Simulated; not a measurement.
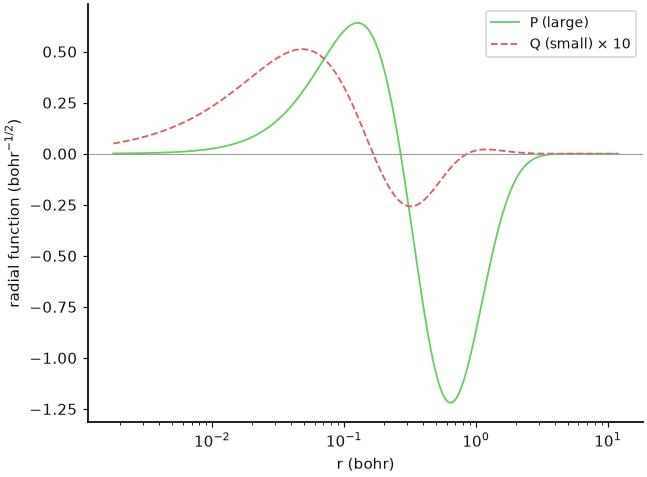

Ni⁺ (Z = 28, 27 electrons); electrons: [Ar] 3d9 (open shells shared over both j by 2j + 1). Method: Dirac Kohn-Sham, PBEsol, spin-unpolarised, spherical densities, finite nucleus; computed with the in-house radial solver.

The plot shows the large and small radial components of the 3p1/2 spinor.

**Describe it and give its main numbers.**

The spinor has κ = 1: the large component has l = 1 and 1 radial node (r = 0.269 bohr), the small one has l = 0. The small component carries 0.037 % of the norm; ⟨r⟩ = 0.779 bohr and the eigenvalue is −76.1 eV.

Time and hardware: the run behind this needed 0.12 s of wall time on one thread (processor not recorded).
